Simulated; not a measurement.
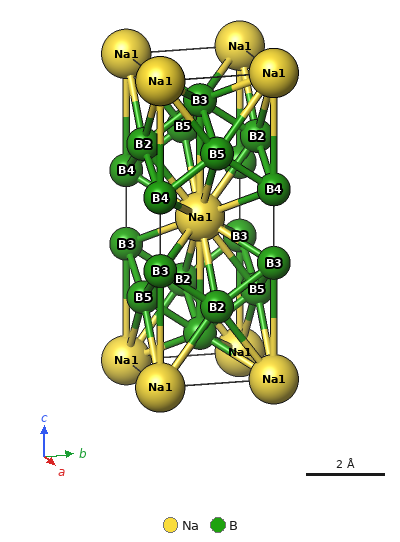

Fig. 1: The starting structure (ball-and-stick view of the cell 2 times as large as that of the calculation, set on its symmetry axes, seen slightly off an axis; atoms are numbered from 1 in the order of the input). An atom can appear more than once, as a periodic image.

Geometry relaxation of NaB4

- system: NaB4 (5 atoms in the cell)
- method: DFT, PBE, plane waves, PAW, no spin polarisation

The structure was made by a generator, so it may or may not be a known phase. Figures and captions count atoms from 1; the log counts them from 0 in places.

### The input
```yaml
crystal:
  lattice:
    - [-1.5332036673, 1.5332036673, 4.0830067195]
    - [1.5332036673, -1.5332036673, 4.0830067195]
    - [1.5332036673, 1.5332036673, -4.0830067195]
  atoms:
    - { symbol: Na, position: [0.0, 0.0, 0.0] }
    - { symbol: B, position: [0.75, 0.25, 0.5] }
    - { symbol: B, position: [0.3799493109, 0.3799493109, 0.0] }
    - { symbol: B, position: [0.6200506891, 0.6200506891, 0.0] }
    - { symbol: B, position: [0.25, 0.75, 0.5] }
basis:
  ecutwfc: 420
kpoints:
  mp_grid: { grid: [18, 18, 18] }
hamiltonian:
  xc: pbe
scf:
  occupations: { method: gaussian, width: 0.1 }
  initial_density: { chi_scale: 0.3 }
output:
  forces: true
  eigenvalues: true
  stress: true
relax:
  adjacent_minimum: "off"
  f_tol: 0.01
  max_steps: 80
  cell: { stress_tol: 0.05 }
```

Launch command:
```bash
dft run input.yaml --threads 1 --pin off --max-ram 2560MiB --backend cpu --events-out ev --progress --plain --runs-dir out
```

### What the program printed
```
basis.fft_grid_basis auto: the FFT boxes are laid along the combinations [[1, 0, 1], [0, 1, 1], [0, 0, 1]] of the cell's own vectors, 3.066, 3.066 and 4.623 Å long. The dense box has 24×24×32 points. Along the cell's own vectors, as sized, it would have 32×32×32, 1.78 times as many. Of the 16 symmetry operations that the crystal satisfies within crystal.symmetry.tolerance (time reversal apart; of a slab, those that keep its plane) the dense box along the cell's own vectors carries 16, and the one as laid loses 12 of those. basis.fft_grid_basis: typed keeps the cell's own vectors: state it where this run's energies or levels are differenced outside the engine with another run's, or held beside a run that keeps those vectors.
Engine: dft, aarch64-unknown-linux-gnu
Pseudopotentials: kind: paw
Pseudopotential: Na, paw, valence charge 9, recommended cutoff 420 eV (normal), Na.paw
Pseudopotential: B, paw, valence charge 3, recommended cutoff 420 eV (normal), B.paw
Functional definition: PBE
  parameter kappa = 0.804
  parameter beta = 0.06672455060314922
  exchange = pbe_x(kappa = kappa, mu = beta*pi^2/3)
  correlation = pbe_c(beta = beta)
Crystal: 5 atoms, lattice volume = 38.392 Å³
Basis set: ecut = 420 eV, 745 PW (Γ), FFT grids on a1+a3, a2+a3, a3, exchange–correlation on 48×48×64 points (8 copies of the dense FFT grid, shifted against one another)
Bands: 16, of which v1, the nominal top of the filled ones, is band 11 counted from 1 (10 counted from 0)
Symmetry: 16 space group operations
Space group: I4/mmm (ITA 139), of the structure as read, at distance tolerance 3.4e-5 Å
k-points: 480 of 5832
Non-local potential: Na, projectors of the file, l = 0: 3, l = 1: 2, l = 2: 1
Non-local potential: B, projectors of the file, l = 0: 2, l = 1: 2, l = 2: 1
PAW form: soft (Blöchl's): semilocal exchange-correlation on the pseudo side does not see the compensation charge
PAW one-centre angular grid: Na, 110 points (default); XC on 64 Gauss nodes
PAW one-centre angular grid: B, 110 points (default); XC on 64 Gauss nodes
Initial density: superposition of atomic densities (chi_scale 0.3, normalization cell, long waves kept (reshape's long-wave potential 0.01 eV rms))
Initial wavefunctions: pseudopotential atomic-orbital guess
Functional: x = pbe(κ = 0.804, μ = 0.2195149727645171), c = pbe(β = 0.06672455060314922)
SCF iter   1: F=—  HF=-2110.283635 eV  |F-HF|=—  |Δ(HF+E_count)|=         —  Δρ=1.04e-1  dr2=4.52e0  ethr=3.10e-3  ⟨swp⟩=5.5  Hψ=41302  notcnv=0
preconditioner: auto → Kerker (q_TF=auto, 2.467 Å⁻¹)  [metal: Δε(μ)=0.007 eV  Ē_g=11.746 eV  σ=0.100 eV  W_gap=0.04  n_scr=10 (ndim 8)  ℏωp=21.6 eV  f_vac=0.000  D(μ)=0.66/eV (n_scr^D=2)]
SCF iter   2: F=—  HF=-2108.933339 eV  |F-HF|=—  |Δ(HF+E_count)|=    1.35e0  Δρ=5.13e-2  dr2=1.41e0  ethr=3.10e-3  ⟨swp⟩=2.0  Hψ=18624  notcnv=0  defer=576
SCF iter   3: F=—  HF=-2108.444950 eV  |F-HF|=—  |Δ(HF+E_count)|=   4.88e-1  Δρ=1.33e-2  dr2=1.13e-1  ethr=3.10e-3  ⟨swp⟩=2.2  Hψ=14134  notcnv=0  defer=576
SCF iter   4: F=—  HF=-2108.404917 eV  |F-HF|=—  |Δ(HF+E_count)|=   4.00e-2  Δρ=3.75e-3  dr2=4.90e-3  ethr=5.40e-4  ⟨swp⟩=2.7  Hψ=16323  notcnv=0  defer=580
SCF iter   5: F=—  HF=-2108.404461 eV  |F-HF|=—  |Δ(HF+E_count)|=   4.56e-4  Δρ=6.87e-4  dr2=1.74e-4  ethr=2.33e-5  ⟨swp⟩=2.7  Hψ=12141  notcnv=0  defer=580
SCF iter   6: F=—  HF=-2108.404491 eV  |F-HF|=—  |Δ(HF+E_count)|=   2.98e-5  Δρ=1.24e-4  dr2=6.50e-6  ethr=8.29e-7  ⟨swp⟩=2.7  Hψ=12778  notcnv=0  defer=580
SCF iter   7: F=—  HF=-2108.404506 eV  |F-HF|=—  |Δ(HF+E_count)|=   1.47e-5  Δρ=2.53e-5  dr2=2.85e-7  ethr=3.09e-8  ⟨swp⟩=2.3  Hψ=10147  notcnv=0  defer=580
SCF iter   8: F=-2108.404506 eV  HF=-2108.404506 eV  |F-HF|=1.84e-9  |Δ(HF+E_count)|=   5.27e-8  Δρ=3.50e-6  dr2=2.85e-9  ethr=4.76e-10  ⟨swp⟩=9.4  Hψ=38963  notcnv=0
SCF 1 converged in 8 iterations: F = -2108.404506 eV  dr2 = 2.85e-9
  greatest PAW one-centre occupation: 1.000 electrons in one spin orbital (limit 2), on the Na atom at site 0 (counted from 0), in its partial waves of l = 1
relax step   1: F+E_penalty+E_count = -2108.40450597 eV  Δ(F+E_penalty+E_count) = +0.000e0 eV  max|allowed force component| = 9.744e-2 eV/Å  Δτ_max = 0.0000 Å  P = -0.018 GPa  Ω = 38.392 Å³  (8 SCF iters, dr2 threshold 1.00e-7 eV, accepted)
Crystal: 5 atoms, lattice volume = 38.373 Å³
Basis set: ecut = 420 eV, 769 PW (Γ), FFT grids on a1+a3, a2+a3, a3, exchange–correlation on 48×48×64 points (8 copies of the dense FFT grid, shifted against one another)
Initial density: handed on by an earlier stage of this run
Initial wavefunctions: those handed on with the density
iter 1 solved again at ethr=1.75e-7 eV; its pass at ethr=3.10e-3 eV (dr2=3.67e-5 eV) is discarded
SCF iter   1: F=—  HF=-2108.405398 eV  |F-HF|=—  |Δ(HF+E_count)|=         —  Δρ=3.83e-4  dr2=4.07e-5  ethr=1.75e-7  ⟨swp⟩=2.0  Hψ=46196  notcnv=0
preconditioner: auto → Kerker (q_TF=auto, 2.467 Å⁻¹)  [metal: Δε(μ)=0.005 eV  Ē_g=17.226 eV  σ=0.100 eV  W_gap=0.03  n_scr=10 (ndim 8)  ℏωp=26.1 eV  f_vac=0.000  D(μ)=0.52/eV (n_scr^D=2)]
SCF iter   2: F=—  HF=-2108.405405 eV  |F-HF|=—  |Δ(HF+E_count)|=   6.70e-6  Δρ=2.24e-4  dr2=1.36e-5  ethr=1.75e-7  ⟨swp⟩=1.0  Hψ=7684  notcnv=0
SCF iter   3: F=-2108.405402 eV  HF=-2108.405402 eV  |F-HF|=1.54e-7  |Δ(HF+E_count)|=   3.14e-6  Δρ=2.84e-5  dr2=4.07e-7  ethr=2.38e-9  ⟨swp⟩=3.5  Hψ=31003  notcnv=0
SCF 2 converged in 3 iterations: F = -2108.405402 eV  dr2 = 4.07e-7
relax step   2: F+E_penalty+E_count = -2108.40540165 eV  Δ(F+E_penalty+E_count) = -8.957e-4 eV  max|allowed force component| = 9.556e-2 eV/Å  Δτ_max = 0.0017 Å  P = +0.029 GPa  Ω = 38.373 Å³  energy of the carried Pulay correction = +2.807e-5 eV  (3 SCF iters, dr2 threshold 5.00e-7 eV, accepted)
Crystal: 5 atoms, lattice volume = 38.382 Å³
iter 1 solved again at ethr=1.34e-6 eV; its pass at ethr=3.10e-3 eV (dr2=2.82e-4 eV) is discarded
SCF iter   1: F=—  HF=-2108.406037 eV  |F-HF|=—  |Δ(HF+E_count)|=         —  Δρ=9.20e-4  dr2=2.95e-4  ethr=1.34e-6  ⟨swp⟩=2.0  Hψ=46875  notcnv=0
preconditioner: auto → Kerker (q_TF=auto, 2.467 Å⁻¹)  [metal: Δε(μ)=0.010 eV  Ē_g=17.215 eV  σ=0.100 eV  W_gap=0.06  n_scr=10 (ndim 8)  ℏωp=26.1 eV  f_vac=0.000  D(μ)=0.52/eV (n_scr^D=2)]
SCF iter   2: F=—  HF=-2108.406003 eV  |F-HF|=—  |Δ(HF+E_count)|=   3.43e-5  Δρ=5.43e-4  dr2=9.93e-5  ethr=1.34e-6  ⟨swp⟩=1.0  Hψ=7680  notcnv=0
SCF iter   3: F=—  HF=-2108.405975 eV  |F-HF|=—  |Δ(HF+E_count)|=   2.75e-5  Δρ=5.02e-5  dr2=9.67e-7  ethr=4.73e-7  ⟨swp⟩=2.1  Hψ=9009  notcnv=0
SCF iter   4: F=-2108.405975 eV  HF=-2108.405975 eV  |F-HF|=4.26e-8  |Δ(HF+E_count)|=   2.49e-7  Δρ=1.48e-5  dr2=4.62e-8  ethr=2.38e-9  ⟨swp⟩=5.0  Hψ=32626  notcnv=0
SCF 3 converged in 4 iterations: F = -2108.405975 eV  dr2 = 4.62e-8
relax step   3: F+E_penalty+E_count = -2108.40597496 eV  Δ(F+E_penalty+E_count) = -5.733e-4 eV  max|allowed force component| = 3.503e-2 eV/Å  Δτ_max = 0.0071 Å  P = -0.210 GPa  Ω = 38.382 Å³  energy of the carried Pulay correction = +1.481e-5 eV  (4 SCF iters, dr2 threshold 5.00e-7 eV, accepted)
Crystal: 5 atoms, lattice volume = 38.349 Å³
iter 1 solved again at ethr=6.32e-8 eV; its pass at ethr=3.10e-3 eV (dr2=1.33e-5 eV) is discarded
SCF iter   1: F=—  HF=-2108.406090 eV  |F-HF|=—  |Δ(HF+E_count)|=         —  Δρ=1.95e-4  dr2=1.36e-5  ethr=6.32e-8  ⟨swp⟩=1.9  Hψ=41495  notcnv=0
preconditioner: auto → Kerker (q_TF=auto, 2.468 Å⁻¹)  [metal: Δε(μ)=0.015 eV  Ē_g=17.223 eV  σ=0.100 eV  W_gap=0.08  n_scr=10 (ndim 8)  ℏωp=26.1 eV  f_vac=0.000  D(μ)=0.52/eV (n_scr^D=2)]
SCF iter   2: F=—  HF=-2108.406098 eV  |F-HF|=—  |Δ(HF+E_count)|=   8.89e-6  Δρ=1.17e-4  dr2=5.37e-6  ethr=6.32e-8  ⟨swp⟩=1.0  Hψ=7680  notcnv=0
SCF iter   3: F=-2108.406097 eV  HF=-2108.406097 eV  |F-HF|=3.69e-8  |Δ(HF+E_count)|=   1.44e-6  Δρ=1.28e-5  dr2=8.91e-8  ethr=8.57e-10  ⟨swp⟩=3.1  Hψ=27070  notcnv=0
SCF 4 converged in 3 iterations: F = -2108.406097 eV  dr2 = 8.91e-8
relax step   4: F+E_penalty+E_count = -2108.40609700 eV  Δ(F+E_penalty+E_count) = -1.220e-4 eV  max|allowed force component| = 2.039e-3 eV/Å  Δτ_max = 0.0015 Å  P = -0.001 GPa  Ω = 38.349 Å³  energy of the carried Pulay correction = +6.544e-5 eV  (3 SCF iters, dr2 threshold 1.80e-7 eV, accepted)
Initial wavefunctions: pseudopotential atomic-orbital guess (no wavefunctions were taken with the density)
iter 1 solved again at ethr=1.58e-8 eV; its pass at ethr=3.10e-3 eV (dr2=3.33e-6 eV) is discarded
SCF iter   1: F=—  HF=-2108.406021 eV  |F-HF|=—  |Δ(HF+E_count)|=         —  Δρ=1.35e-4  dr2=2.42e-7  ethr=1.58e-8  ⟨swp⟩=3.2  Hψ=61172  notcnv=0
SCF iter   2: F=—  HF=-2108.406053 eV  |F-HF|=—  |Δ(HF+E_count)|=   3.24e-5  Δρ=6.86e-5  dr2=8.36e-8  ethr=1.15e-9  ⟨swp⟩=2.0  Hψ=11861  notcnv=0
SCF iter   3: F=—  HF=-2108.406061 eV  |F-HF|=—  |Δ(HF+E_count)|=   7.34e-6  Δρ=3.88e-6  dr2=5.64e-9  ethr=3.98e-10  ⟨swp⟩=1.4  Hψ=8541  notcnv=0
SCF iter   4: F=—  HF=-2108.406061 eV  |F-HF|=—  |Δ(HF+E_count)|=   9.77e-9  Δρ=1.08e-6  dr2=1.62e-10  ethr=2.69e-11  ⟨swp⟩=2.2  Hψ=10499  notcnv=0
SCF iter   5: F=-2108.406061 eV  HF=-2108.406061 eV  |F-HF|=1.82e-11  |Δ(HF+E_count)|=   1.09e-9  Δρ=2.82e-7  dr2=1.89e-11  ethr=1.00e-12  ⟨swp⟩=4.1  Hψ=24663  notcnv=0
SCF 5 converged in 5 iterations: F = -2108.406061 eV  dr2 = 1.89e-11
relax step   5: F+E_penalty+E_count = -2108.40606082 eV  Δ(F+E_penalty+E_count) = +3.618e-5 eV  max|allowed force component| = 2.205e-3 eV/Å  Δτ_max = 0.0000 Å  P = -0.001 GPa  Ω = 38.349 Å³  stress off target by 1.45e-2 GPa  SCF on the basis re-selected at this cell (its energy is not comparable with the rows above)  (5 SCF iters)
```

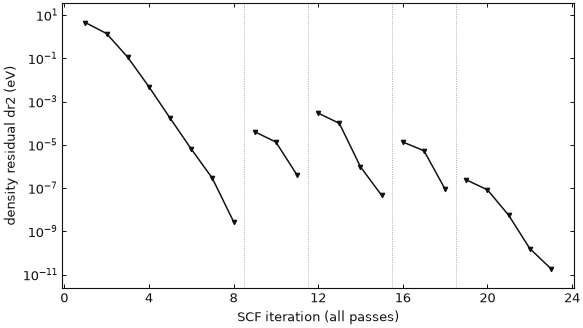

Fig. 2: Convergence of the self-consistent field: density residual dr2 against the SCF iteration. The dotted lines part the SCF passes of the relaxation: geometry steps, rejected trials and re-solves on a re-selected basis. The 5 passes take 3 to 8 iterations each, 23 in all.

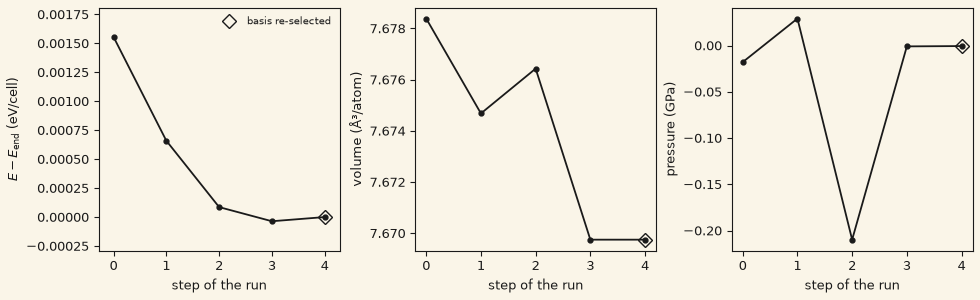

Fig. 3: Progress of the relaxation, step by step (the first geometry is step 0 here and step 1 in the log). The largest moves relative to the cell, 0.007 Å, are those of B3 and B4. Na stays in place. Cell: a = b 3.066 → 3.072 Å (+0.2 %), c 8.166 → 8.126 Å (−0.5 %). Volume −0.1 %. Among the contacts that change: B3–B4 1.961 → 1.937 Å, Na1–B3 3.103 → 3.095 Å, Na1–B2 2.553 → 2.547 Å. The space group stays I4/mmm (No. 139). The energy falls by 1.6 meV per cell of the calculation in 3 geometry steps. The largest force component goes from 0.097 to 0.0022 eV/Å. Pressure: −0.02 GPa at the start and 0.00 GPa at the end. A last SCF at the same geometry on a re-selected plane-wave basis shifts the energy by +0.0 meV per cell of the calculation. (Atoms are counted from 1 in the order of the input.)

```
basis re-selected at this cell: Δ(F+E_penalty+E_count) = +3.618e-5 eV, ΔP = +0.000 GPa vs the last step (what re-selecting the basis moved, of the pressure what is left beyond the Pulay correction that the steps carried, after the strain that the cell walked since its last selection, with what the two solves' SCF thresholds leave and, on support functions, any second-order correction that the steps lacked; it is no measure of the basis error at this ecutwfc). This SCF's stress stands 1.45e-2 GPa from its target on what of the cell is left free (relax.cell.stress_tol is 5.00e-2 GPa) and its largest allowed force component is 2.21e-3 eV/Å (relax.f_tol is 1.00e-2 eV/Å): within both
SCF converged after 5 iterations
Free energy (F): -2108.406061 eV
Harris-Foulkes:  -2108.406061 eV  (|F-HF|=1.82e-11)
Internal energy: -2108.403466 eV  (E = F + TS)
E sigma→0 (E₀):  -2108.404763 eV
Entropy (-TS):   -0.002595 eV (-0.519 meV/atom)
Fermi energy:    9.913087 eV
--- Per-component energies (eV) ---
  E_band       = -105.494658
  E_kinetic    = 314.960717
  E_local      = -1177.224090  (includes V_loc(G=0)·N_el)
  E_nonlocal   = 160.994128
  E_hartree    = 424.148504
  E_xc         = -168.083386
  E_vxc        = -203.640660  (∫ρ·V_xc dr)
  E_paw        = -576.763827  (= ΣΔE_a)
  E_vpaw       = -48.881697  (= ΣTr[D̂ρ^β])
  E_aug_tail   = -0.000063  (compensation charges beyond the density's cutoff)
  E_ewald      = -1086.435449
  E_smearing   = -0.002595  (= −TS)
  E_closure    = 0.000000  (closes the sum)
  Σ components = -2108.406061   (vs F -2108.406061, Δ=0.00e0)
--- Forces (eV/Å), atoms counted from 1 ---
  atom   1  Na    -0.00000000    -0.00000000     0.00000000
  atom   2  B      0.00000000     0.00000000     0.00000000
  atom   3  B     -0.00000000    -0.00000000     0.00220514
  atom   4  B      0.00000000     0.00000000    -0.00220514
  atom   5  B      0.00000000     0.00000000     0.00000000
  max |Σ_I F_I| component: 1.73e-17 eV/Å
--- Stress (GPa, compression-positive) ---
       -0.008169       0.000000       0.000000
        0.000000      -0.008169       0.000000
       -0.000000       0.000000       0.014544
  P = ⅓ Tr σ = -0.0006 GPa (-0.006 kbar)
--- Band table (eV; the first three rows and the last of 480) ---
  k-point 0: bands = ["-41.0161", "-13.0672", "-12.9164", "-12.9164", "-4.3924", "3.3379", "4.5295", "6.2341", "6.2341", "11.5067", "11.5067", "12.0601", "12.9035", "13.2954", "19.4271", "19.4271"]
  k-point 1: bands = ["-41.0154", "-13.0654", "-12.9235", "-12.9212", "-4.3111", "3.3584", "4.5884", "6.0390", "6.0571", "10.7653", "11.2886", "12.3740", "13.6555", "13.7258", "18.8570", "19.5403"]
  k-point 2: bands = ["-41.0135", "-13.0602", "-12.9431", "-12.9348", "-4.0687", "3.3869", "4.7553", "5.5576", "5.6703", "9.6985", "10.6794", "13.2086", "14.6093", "15.0123", "17.5991", "19.8720"]
  k-point 479: bands = ["-41.0159", "-13.1108", "-12.9192", "-12.9192", "-3.6334", "0.0288", "5.9259", "5.9259", "9.2235", "11.2687", "13.4045", "13.4045", "13.5263", "14.2930", "15.7761", "17.8266"]
--- Relaxed structure (4 steps of the walk, 4 accepted, 1 SCFs on fresh bases) ---
  F+E_penalty+E_count = -2108.40606082 eV   max|allowed force component| = 2.205e-3 eV/Å   (the final SCF, on the basis selected at the relaxed cell)
  cell:  # Å, volume = 38.3487 Å³
    - [-1.5360758426029593, 1.5360758426029593, 4.063176944992916]
    - [1.5360758426029593, -1.5360758426029593, 4.063176944992916]
    - [1.5360758426029593, 1.5360758426029593, -4.063176944992916]
  atoms:
    - { symbol: Na, position: [5.3108027831914733e-20, 5.310802783191473e-20, -5.2993722400833775e-36] }
    - { symbol: B, position: [0.75, 0.25000000000000006, 0.5] }
    - { symbol: B, position: [0.38084611145381486, 0.38084611145381486, -3.8005130940910974e-36] }
    - { symbol: B, position: [0.6191538885461851, 0.6191538885461851, -1.5785395360780396e-35] }
    - { symbol: B, position: [0.25000000000000006, 0.75, 0.5] }
```

### Trajectory as extended XYZ (Å, eV, eV/Å), 5 frames, from step=1 to step=5
```
5
Lattice="-1.5332 1.5332 4.0830 1.5332 -1.5332 4.0830 1.5332 1.5332 -4.0830" Properties=species:S:1:pos:R:3:forces:R:3 step=1 energy=-2108.40451 pressure_GPa=-0.02
Na    0.0000    0.0000    0.0000    0.0000   0.0000   0.0000
B     0.0000    1.5332    2.0415    0.0000   0.0000   0.0000
B     0.0000    0.0000    3.1027    0.0000   0.0000   0.0974
B     0.0000    0.0000    5.0633    0.0000   0.0000  -0.0974
B     1.5332    0.0000    2.0415    0.0000   0.0000   0.0000
5
Lattice="-1.5347 1.5347 4.0730 1.5347 -1.5347 4.0730 1.5347 1.5347 -4.0730" Properties=species:S:1:pos:R:3:forces:R:3 step=2 energy=-2108.40540 pressure_GPa=0.03
Na    0.0000    0.0000    0.0000    0.0000   0.0000   0.0000
B     0.0000    1.5347    2.0365    0.0000   0.0000   0.0000
B     0.0000    0.0000    3.0968    0.0000   0.0000   0.0956
B     0.0000    0.0000    5.0492    0.0000   0.0000  -0.0956
B     1.5347    0.0000    2.0365    0.0000   0.0000   0.0000
5
Lattice="-1.5366 1.5366 4.0639 1.5366 -1.5366 4.0639 1.5366 1.5366 -4.0639" Properties=species:S:1:pos:R:3:forces:R:3 step=3 energy=-2108.40598 pressure_GPa=-0.21
Na    0.0000    0.0000    0.0000    0.0000   0.0000   0.0000
B     0.0000    1.5366    2.0320    0.0000   0.0000   0.0000
B     0.0000    0.0000    3.0970    0.0000   0.0000  -0.0350
B     0.0000    0.0000    5.0309    0.0000   0.0000   0.0350
B     1.5366    0.0000    2.0320    0.0000   0.0000   0.0000
5
Lattice="-1.5361 1.5361 4.0632 1.5361 -1.5361 4.0632 1.5361 1.5361 -4.0632" Properties=species:S:1:pos:R:3:forces:R:3 step=4 energy=-2108.40610 pressure_GPa=-0.00
Na    0.0000    0.0000    0.0000    0.0000   0.0000   0.0000
B     0.0000    1.5361    2.0316    0.0000   0.0000   0.0000
B     0.0000    0.0000    3.0949    0.0000   0.0000   0.0020
B     0.0000    0.0000    5.0315    0.0000   0.0000  -0.0020
B     1.5361    0.0000    2.0316    0.0000   0.0000   0.0000
5
Lattice="-1.5361 1.5361 4.0632 1.5361 -1.5361 4.0632 1.5361 1.5361 -4.0632" Properties=species:S:1:pos:R:3:forces:R:3 step=5 energy=-2108.40606 pressure_GPa=-0.00
Na    0.0000    0.0000    0.0000    0.0000   0.0000   0.0000
B     0.0000    1.5361    2.0316    0.0000   0.0000   0.0000
B     0.0000    0.0000    3.0949    0.0000   0.0000   0.0022
B     0.0000    0.0000    5.0315    0.0000   0.0000  -0.0022
B     1.5361    0.0000    2.0316    0.0000   0.0000   0.0000
```

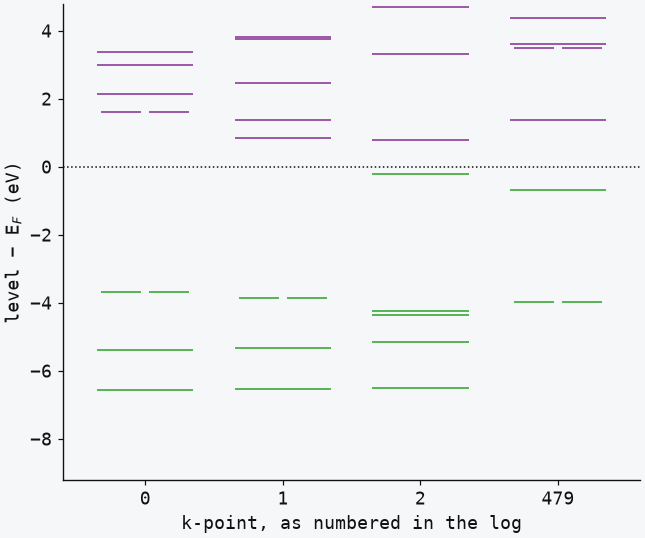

Fig. 4: Kohn–Sham levels near the Fermi level (dotted) at the few k-points that the log prints; levels within 0.02 eV of each other stand side by side. The system is metallic on the full mesh.

### Summary

```json
{"quantity": "outcome", "value": "converged"}
{"quantity": "space group (tolerance 0.01 Å)", "value": "I4/mmm (139)"}
{"quantity": "electrons treated", "value": "21"}
{"quantity": "free energy", "value": "−2108.4061 eV"}
{"quantity": "Fermi energy", "value": "9.913 eV"}
{"quantity": "gap on the k-point mesh", "value": "none (metallic)"}
{"quantity": "pressure", "value": "0.00 GPa"}
{"quantity": "final volume", "value": "38.35 Å³"}
{"quantity": "largest force (length of the vector) at the end", "value": "0.002 eV/Å"}
{"quantity": "final cell", "value": "a = 4.607 Å, b = 4.607 Å, c = 4.607 Å, α = 141.05°, β = 141.05°, γ = 56.26°"}
{"quantity": "hardware", "value": "1 thread of Arm Neoverse N1, 54 GiB of memory available, shared host"}
{"quantity": "wall time", "value": "2.3 min"}
{"quantity": "peak memory", "value": "0.51 GiB"}
```

### Remarks

Settings chosen away from the usual ones: scf.initial_density.chi_scale set to 0.3.
